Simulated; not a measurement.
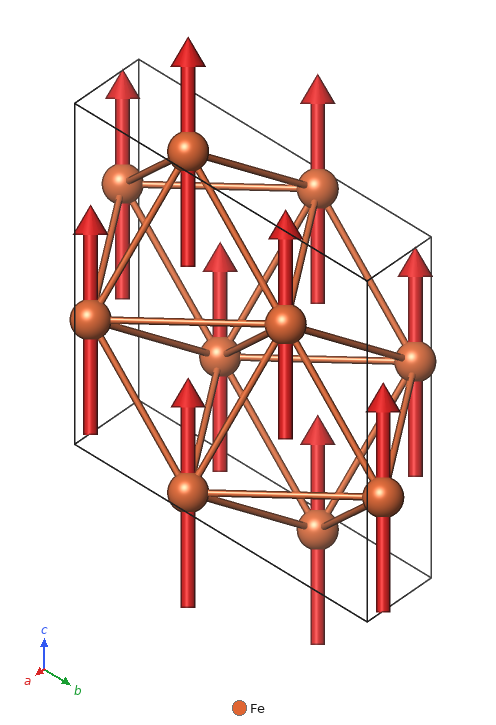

We look at a ball-and-stick model of the crystal slightly off an axis. The parallelepiped is the simulation cell. Arrows are the site magnetic moments above 0.25 μB; longer means larger, and red and blue are up and down (without spin-orbit coupling the axis itself is arbitrary).

This is the state reached for Fe. Setup: unnamed code, DFT PBE, scalar-relativistic, plane waves, PAW; an energy cutoff of 420 eV, an 8×12×12 k-point grid, Gaussian smearing of 0.1 eV, collinear spins.

### Characterise the magnetic order.

Ferromagnetic (within this cell). Site moments: 6 Fe +2.6 μB. The net spin moment of the whole cell is 15.3 μB.

The structure comes from a structure listed in the Materials Project, with elements exchanged, so it need not be a known form of the compound. What is shown is the relaxed result from the program, DFT PBE, scalar-relativistic, plane waves, PAW.

Run time: the PBE cell relaxation behind this (6 atoms in its input) needed 4.5 min of wall time on one thread of Arm Neoverse V2, with a peak memory of 0.87 GiB. The host was shared, so the time is rough. The program was a development build.
